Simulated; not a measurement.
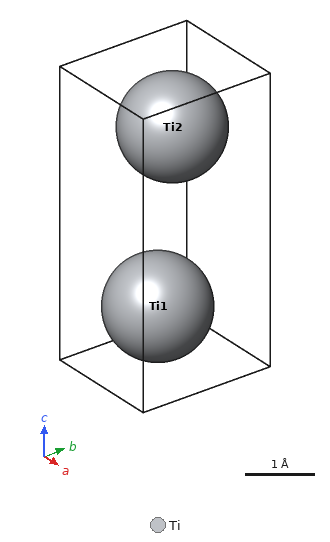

The structure as given in the input (spheres-only view of the cell of the calculation, seen slightly off an axis; atoms are numbered from 1 in the order of the input).

# Ti: single-point calculation

- system: Ti (P6₃/mmc, 2 atoms in the cell)
- method: DFT PBE, scalar-relativistic, plane waves, PAW, no spin polarisation

The structure derives from a Materials Project entry. It belongs to a series of runs on one base structure; here: band edges of the strained film's bulk. Figures and captions count atoms from 1; the log counts them from 0 in places.

## Input file
```yaml
crystal:
  lattice:
    - [3.0950015819, 0.0, 0.0]
    - [-1.547500791, 2.6803499947, 0.0]
    - [0.0, 0.0, 4.4530692757]
  atoms:
    - { symbol: Ti, position: [0.6666666667, 0.3333333333, 0.25] }
    - { symbol: Ti, position: [0.3333333333, 0.6666666667, 0.75] }
basis:
  ecutwfc: 420
kpoints:
  mp_grid: { grid: [12, 12, 8] }
hamiltonian:
  xc: pbe
scf:
  occupations: { method: gaussian, width: 0.1 }
output:
  forces: true
  stress: true
  eigenvalues: true
```

Launch command:
```bash
dft run input.yaml --threads 8 --pin off --max-ram 20480MiB --backend cpu --events-out ev --progress --plain --runs-dir out
```

## Output
```
Engine: dft, aarch64-unknown-linux-gnu
Pseudopotentials: kind: paw
Pseudopotential: Ti, paw, valence charge 12, recommended cutoff 420 eV (normal), Ti.paw
Functional definition: PBE
  parameter kappa = 0.804
  parameter beta = 0.06672455060314922
  exchange = pbe_x(kappa = kappa, mu = beta*pi^2/3)
  correlation = pbe_c(beta = beta)
Crystal: 2 atoms, lattice volume = 36.941 Å³
Basis set: ecut = 420 eV, 723 PW (Γ), exchange–correlation on 48×48×60 points (8 copies of the dense FFT grid, shifted against one another)
Bands: 16, of which v1, the nominal top of the filled ones, is band 12 counted from 1 (11 counted from 0)
Symmetry: 24 space group operations
Space group: P63/mmc (ITA 194), of the structure as read, at distance tolerance 3.3e-5 Å
k-points: 95 of 1152
Non-local potential: Ti, projectors of the file, l = 0: 3, l = 1: 2, l = 2: 3, l = 3: 1
PAW form: soft (Blöchl's): semilocal exchange-correlation on the pseudo side does not see the compensation charge
PAW one-centre angular grid: Ti, 590 points (default); XC on 64 Gauss nodes
Initial density: superposition of atomic densities (neutral atoms: chi_scale 0, normalization atom), corrected by the library's trained network
Initial wavefunctions: pseudopotential atomic-orbital guess
Functional: x = pbe(κ = 0.804, μ = 0.2195149727645171), c = pbe(β = 0.06672455060314922)
SCF iter   1: F=—  HF=-4999.232667 eV  |F-HF|=—  |Δ(HF+E_count)|=         —  Δρ=6.87e-3  dr2=1.12e-2  ethr=1.77e-3  ⟨swp⟩=3.6  Hψ=6034  notcnv=0
preconditioner: auto → none  [metal: Δε(μ)=0.028 eV  Ē_g=2.706 eV  σ=0.100 eV  W_gap=0.16  n_scr=8 (ndim 8)  ℏωp=17.3 eV  f_vac=0.000  D(μ)=2.41/eV (n_scr^D=22)  sad-step TF]
SCF iter   2: F=—  HF=-4999.229588 eV  |F-HF|=—  |Δ(HF+E_count)|=   3.08e-3  Δρ=3.17e-3  dr2=2.82e-3  ethr=4.67e-5  ⟨swp⟩=1.0  Hψ=2280  notcnv=0
SCF iter   3: F=—  HF=-4999.229094 eV  |F-HF|=—  |Δ(HF+E_count)|=   4.94e-4  Δρ=3.46e-4  dr2=1.91e-5  ethr=1.18e-5  ⟨swp⟩=2.4  Hψ=2229  notcnv=0
SCF iter   4: F=—  HF=-4999.229039 eV  |F-HF|=—  |Δ(HF+E_count)|=   5.58e-5  Δρ=7.63e-5  dr2=1.61e-6  ethr=7.96e-8  ⟨swp⟩=2.0  Hψ=2503  notcnv=0
iter 5 did not close the SCF: its close was put off for the readings that it lacked (scf_convergence_deferred on its scf_iter line)
SCF iter   5: F=-4999.229038 eV  HF=-4999.229038 eV  |F-HF|=2.22e-9  |Δ(HF+E_count)|=   1.59e-7  Δρ=1.88e-5  dr2=7.27e-8  ethr=6.71e-9  ⟨swp⟩=2.2  Hψ=2425  notcnv=0
SCF iter   6: F=-4999.229038 eV  HF=-4999.229038 eV  |F-HF|=1.64e-10  |Δ(HF+E_count)|=   2.37e-8  Δρ=2.22e-6  dr2=9.31e-10  ethr=3.03e-10  ⟨swp⟩=1.9  Hψ=4674  notcnv=0
SCF 1 converged in 6 iterations: F = -4999.229038 eV  dr2 = 9.31e-10
  greatest PAW one-centre occupation: 0.999 electrons in one spin orbital (limit 2), on the Ti atom at site 1 (counted from 0), in its partial waves of l = 0
SCF converged after 6 iterations
Free energy (F): -4999.229038 eV
Harris-Foulkes:  -4999.229038 eV  (|F-HF|=1.64e-10)
Internal energy: -4999.215887 eV  (E = F + TS)
E sigma→0 (E₀):  -4999.222463 eV
Entropy (-TS):   -0.013151 eV (-6.576 meV/atom)
Fermi energy:    12.455646 eV
--- Per-component energies (eV) ---
  E_band       = -339.446073
  E_kinetic    = 541.851068
  E_local      = -1701.006572  (includes V_loc(G=0)·N_el)
  E_nonlocal   = 16.113556
  E_hartree    = 693.647150
  E_xc         = -193.925861
  E_vxc        = -242.505973  (∫ρ·V_xc dr)
  E_paw        = -2094.815345  (= ΣΔE_a)
  E_vpaw       = -341.191382  (= ΣTr[D̂ρ^β])
  E_aug_tail   = 0.000243  (compensation charges beyond the density's cutoff)
  E_ewald      = -2261.080125
  E_smearing   = -0.013151  (= −TS)
  E_closure    = 0.000000  (closes the sum)
  Σ components = -4999.229038   (vs F -4999.229038, Δ=0.00e0)
--- Forces (eV/Å), atoms counted from 1 ---
  atom   1  Ti     0.00000000    -0.00000000     0.00000000
  atom   2  Ti     0.00000000     0.00000000     0.00000000
  max |Σ_I F_I| component: 3.70e-17 eV/Å
--- Stress (GPa, compression-positive) ---
       -8.467945      -0.000000       0.000000
       -0.000000      -8.467945       0.000000
        0.000000       0.000000      -0.007919
  P = ⅓ Tr σ = -5.6479 GPa (-56.479 kbar)
--- Band table (eV; the first three rows and the last of 95) ---
  k-point 0: bands = ["-44.5089", "-44.3594", "-21.1058", "-20.5695", "-20.5695", "-20.4347", "-20.4347", "-20.4152", "6.4093", "9.9490", "13.0592", "13.0592", "13.5303", "13.5303", "13.6722", "13.6722"]
  k-point 1: bands = ["-44.5032", "-44.3652", "-21.0807", "-20.5644", "-20.5644", "-20.4427", "-20.4399", "-20.4399", "6.5522", "9.9114", "12.9067", "12.9067", "13.5549", "13.5549", "13.6512", "13.7362"]
  k-point 2: bands = ["-44.4872", "-44.3815", "-21.0086", "-20.5498", "-20.5498", "-20.5205", "-20.4546", "-20.4546", "6.9684", "9.7108", "12.7474", "12.7474", "13.0741", "13.2899", "13.2899", "13.5071"]
  k-point 94: bands = ["-44.3918", "-44.3918", "-20.9408", "-20.9408", "-20.6959", "-20.6959", "-20.4754", "-20.4754", "11.2173", "11.2173", "11.4498", "11.4498", "12.1872", "12.1872", "14.0891", "14.0891"]
```

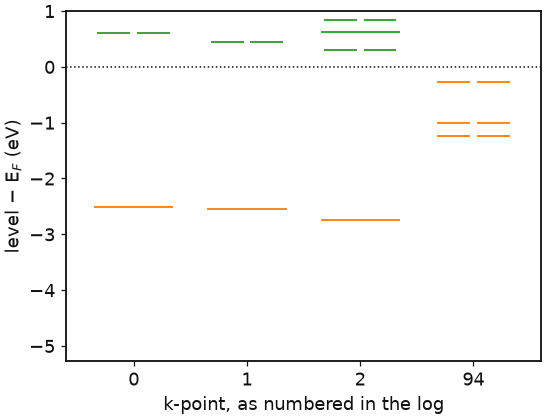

Kohn–Sham levels near the Fermi level (dotted) at the few k-points that the log prints; levels within 0.02 eV of each other stand side by side. The system is metallic on the full mesh.

## Results in brief

```csv
quantity,value
outcome,converged
space group (tolerance 0.01 Å),P6₃/mmc (194)
electrons treated,24
free energy,−4999.2290 eV
Fermi energy,12.456 eV
gap on the k-point mesh,none (metallic)
pressure,−5.65 GPa
largest force (length of the vector),under 0.001 eV/Å
hardware,"8 threads of Arm Neoverse V1, 24 GiB of memory available, shared host"
wall time,0.57 s (CPU time 3.1 s)
peak memory,0.38 GiB
```
